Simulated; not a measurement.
# Refractive index and extinction of LiCl

LiCl, cubic, space group Fm3̄m (No. 225), with a = 5.130 Å. The run used PBE, from independent transitions between the bands, on a mesh of 6 × 6 × 6 k-points, with Gaussian lines of 0.25 eV full width. The curves follow from the dielectric function.

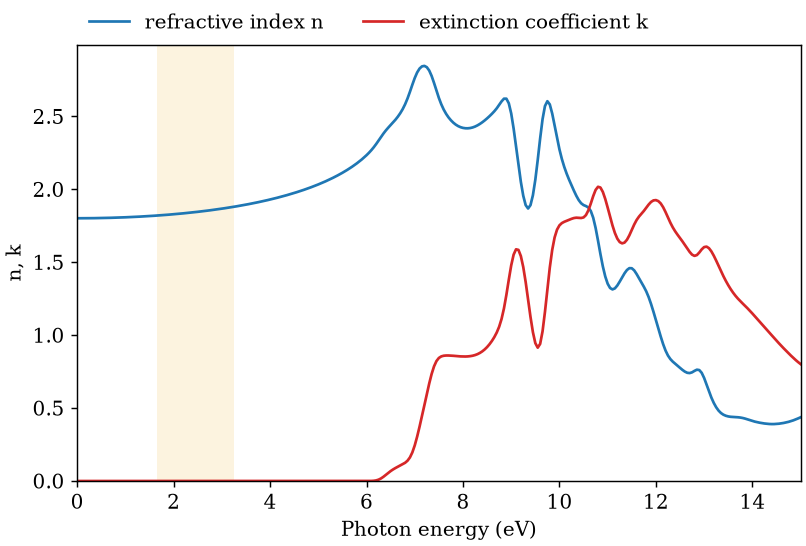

Far below the gap n is 1.80, and at 3 eV it has grown to 1.87. The smallest vertical gap on the mesh is 6.33 eV. n is largest at 7.2 eV, with 2.85. Visible light is shaded. All of it lies below the calculated gap, so a perfect crystal would be colourless at this level.

Small bumps, above all near the onset, can be left over from the k-mesh. Excitons, which would raise the index near the gap, are left out. Local fields are left out too. Since PBE tends to underestimate gaps, a measured index is probably lower.

Run time: 2.4 s on 4 threads of Arm Neoverse N1, shared host (SCF and optical response, PBE, LiCl, 2 atoms, k-mesh 8×8×8, cutoff 420 eV, dense mesh 6×6×6).
